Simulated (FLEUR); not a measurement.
**A series of single points on Y**

System: Y (P6₃/mmc, 2 atoms in the cell).
Method: Kohn-Sham DFT of a periodic cell, PBEsol, all-electron, no spin polarisation (FLEUR MaX-R8.1 (later development tree)).

The 5 runs differ only in the geometry, by an even scaling of the cell at fixed fractional positions. The structure derives from an entry of the Crystallography Open Database.

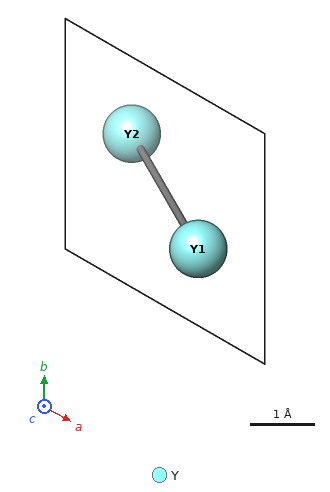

Figure 1. The structure of run 3 (ball-and-stick view of the cell of the calculation, along the c axis; atoms are numbered from 1 in the order of the input).

**Input of run 3**
```
<?xml version="1.0" encoding="UTF-8" standalone="no"?>
<fleurInput fleurInputVersion="0.39">
   <comment>
      Y                                                                                                   
   </comment>
   <calculationSetup>
      <cutoffs Kmax="4.1" Gmax="12.7" GmaxXC="12.7" numbands="0"/>
      <scfLoop itmax="60" minDistance="0.00001" maxIterBroyd="15" imix="Anderson" alpha="0.05" precondParam="0.0" spinf="2.0" sdNocoIR="T"/>
      <coreElectrons ctail="T" frcor="F" kcrel="0" coretail_lmax="0"/>
      <xcFunctional name="PBEs" relativisticCorrections="F"/>
      <magnetism jspins="1"/>
      <soc l_soc="F" theta="0.0" phi="0.0" spav="F"/>
      <expertModes spex="0" secvar="F"/>
      <geometryOptimization l_f="F" forcealpha="1.0" forcemix="BFGS" epsdisp="0.00001" epsforce="0.00001"/>
      <ldaU l_linMix="F" mixParam="0.05" spinf="1.0"/>
   </calculationSetup>
   <cell>
      <bzIntegration valenceElectrons="22.0" mode="hist" fermiSmearingEnergy="0.00183747">
         <kPointListSelection listName="default-1"/>
         <!-- k-points included here -->
         <xi:include xmlns:xi="http://www.w3.org/2001/XInclude" href="kpts.xml"> </xi:include>
      </bzIntegration>
      <!-- symmetry operations included here -->
      <xi:include xmlns:xi="http://www.w3.org/2001/XInclude" href="sym.xml"> </xi:include>
      <bulkLattice scale="1.0">
         <bravaisMatrix>
            <row-1>    6.8925870668660396     0.0000000000000000     0.0000000000000000</row-1>
            <row-2>   -3.4462935334330198     5.9691554977712977     0.0000000000000000</row-2>
            <row-3>    0.0000000000000000     0.0000000000000000    10.8292645296327592</row-3>
         </bravaisMatrix>
      </bulkLattice>
   </cell>
   <atomSpecies>
      <species name="Yttrium (Y)" element="Y" atomicNumber="39">
         <mtSphere radius="2.66" gridPoints="879" logIncrement="0.014"/>
         <atomicCutoffs lmax="11" lnonsphr="8"/>
         <electronConfig flipSpins="F">
            <coreConfig>(1s1/2) (2s1/2) (2p1/2) (2p3/2) (3s1/2) (3p1/2) (3p3/2) (3d3/2) (3d5/2)</coreConfig>
            <valenceConfig>(4s1/2) (4p1/2) (4p3/2) (5s1/2) (4d3/2) (4d5/2)</valenceConfig>
            <stateOccupation state="(4d3/2)" spinUp="0.200000" spinDown="0.200000"/>
            <stateOccupation state="(4d5/2)" spinUp="0.300000" spinDown="0.300000"/>
         </electronConfig>
         <energyParameters s="5" p="5" d="4" f="4"/>
         <lo type="SCLO" l="0" n="4" eDeriv="0"/>
         <lo type="SCLO" l="1" n="4" eDeriv="0"/>
         <lo type="SCLO" l="1" n="4" eDeriv="1"/>
         <lo type="SCLO" l="2" n="4" eDeriv="2"/>
         <lo type="SCLO" l="3" n="4" eDeriv="2"/>
      </species>
   </atomSpecies>
   <atomGroups>
      <atomGroup species="Yttrium (Y)">
         <relPos label="                   1">-1.000/3.000 1.000/3.000 -1.000/4.000</relPos>
         <relPos label="                   2">1.000/3.000 -1.000/3.000 1.000/4.000</relPos>
         <force calculate="T" relaxXYZ="TTT"/>
      </atomGroup>
   </atomGroups>
   <output dos="F" band="F" slice="F">
      <checks vchk="F" cdinf="F"/>
      <bandDOS minEnergy="-.5*Htr" maxEnergy="0.5*Htr" sigma="0.015" storeEVData="T"/>
      <vacuumDOS vacdos="F" integ="F" star="F" nstars="0" locx1="0.0" locy1="0.0" locx2="0.0" locy2="0.0" nstm="0" tworkf="0.0"/>
      <unfoldingBand unfoldBand="F" supercellX="1" supercellY="1" supercellZ="1"/>
      <plotting iplot="0" polar="F">
         <plot TwoD="T" vec1="  1.0  0.0  0.0" vec2="  0.0  1.0  0.0" vec3="  0.0  0.0  1.0" zero="  0.0  0.0  0.0" file="plot"/>
      </plotting>
      <chargeDensitySlicing numkpt="0" minEigenval="0.0" maxEigenval="0.0" nnne="0" pallst="F"/>
      <specialOutput eonly="F"/>
      <moessbauerParams electricFieldGradient="T" isomerShift="T" coreHyperfine="T" valenceHyperfine="T"/>
      <magneticCircularDichroism mcd="F" energyLo="-10.0" energyUp="0.0"/>
   </output>
  <!-- We include the file relax.xml here to enable relaxations (see documentation) -->
  <xi:include xmlns:xi="http://www.w3.org/2001/XInclude" href="relax.xml"> <xi:fallback/> </xi:include>
</fleurInput>
```

Run 2 has the same physical settings and fractional positions; its lattice vectors (Å) are:
```
   3.598105    0.000000    0.000000
  -1.799052    3.116050    0.000000
   0.000000    0.000000    5.653150
```

**Results, with one run withheld**

| run | volume per atom (Å³) | free energy per atom, from the lowest run given (meV) |
| --- | --- | --- |
| 1 | 31.031 | 0.00 |
| 2 | 31.691 | ? |
| 3 | 33.012 | 10.65 |
| 4 | 34.332 | 32.98 |
| 5 | 34.992 | 48.04 |

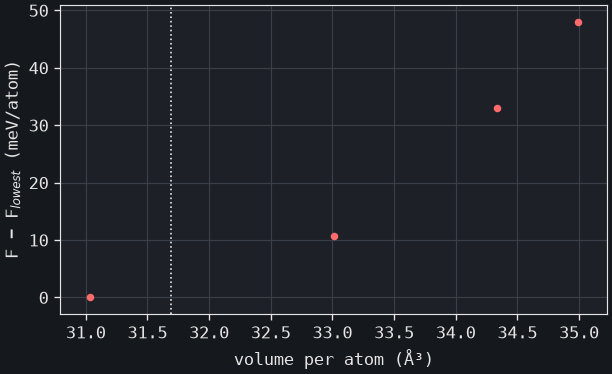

Figure 2. Free energy per atom of the runs given; the dotted line marks run 2.

Fit the runs given and predict run 2.

A quadratic polynomial in V^(−2/3) (the Birch–Murnaghan form), fitted to the 4 runs given, misses them by at most 0.07 meV per atom. With x = V^(−2/3) − 0.09665 Å⁻², it reads F = 14.305 − 7545.6 x + 9.6354e+05 x² (meV per atom). At run 2 it gives 0.02 meV per atom, and the run itself gives 0.18. The fit has its minimum at 31.356 Å³ per atom, where V d²F/dV² gives 44.3 GPa. Cell shape and fractional positions are held, so this is the stiffness under even scaling; the relaxed bulk modulus wasn't computed.

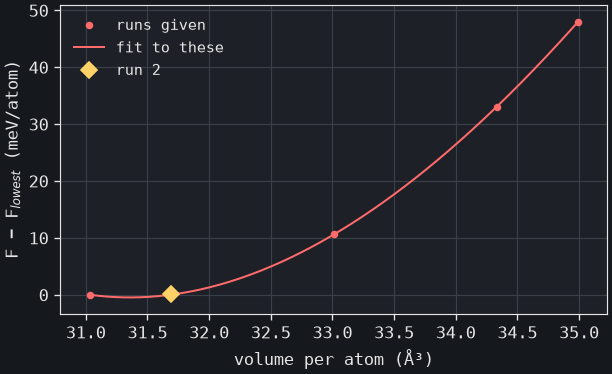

Figure 3. The fit and the withheld run.

**Output (run 2)**
```
Welcome to FLEUR        (www.flapw.de)
      MaX-Release 8.1          (www.max-centre.eu)

 ========== k-point set info ==========
 Selected k-point list: default-1
 k-point list type: mesh
 8 x 8 x 5
 Number of k points: 30

 ------------Calculation Setup---------------------------
 Number of MPI-tasks      :            1
 Number of PE/node        :            1
 Number of OMP-threads    :            1
 Most efficient MPI parallelization for:
           1           2           3           5           6          10          15          30
 Additional eigenvalue parallelization possible
 Number of basis functions:          593
 Approximate size of matrices (H+S) per k-point:         0.005 GB
 --------------------------------------------------------

 Iteration:     1   Distance:       2.13918245 me/bohr^3

 Iteration:     2   Distance:       2.00322253 me/bohr^3

 Iteration:     3   Distance:       0.79766836 me/bohr^3

 Iteration:     4   Distance:       0.14540219 me/bohr^3

 Iteration:     5   Distance:       0.11069491 me/bohr^3

 Iteration:     6   Distance:       0.01483808 me/bohr^3

 Iteration:     7   Distance:       0.01101120 me/bohr^3

 Iteration:     8   Distance:       0.00123795 me/bohr^3

 Iteration:     9   Distance:       0.00026289 me/bohr^3

 Iteration:    10   Distance:       0.00021199 me/bohr^3

 Iteration:    11   Distance:       0.00003296 me/bohr^3

 Iteration:    12   Distance:       0.00000369 me/bohr^3

 ********************************************************************
 Run finished successfully
 Stop message:
   all done
 ********************************************************************
```

Wall times with 2 atoms in the input: PBEsol equation of state (4 runs), 31 to 37 s each; PBEsol band structure, 37 s. They ran on one thread of Arm Neoverse V2. Launch command of the longest: `inpgen -f crystal.txt -profile fastHighL; fleur_MPI; fleur_MPI (bands)`. This isn't a like-for-like benchmark. The hosts were shared, so the times are rough.
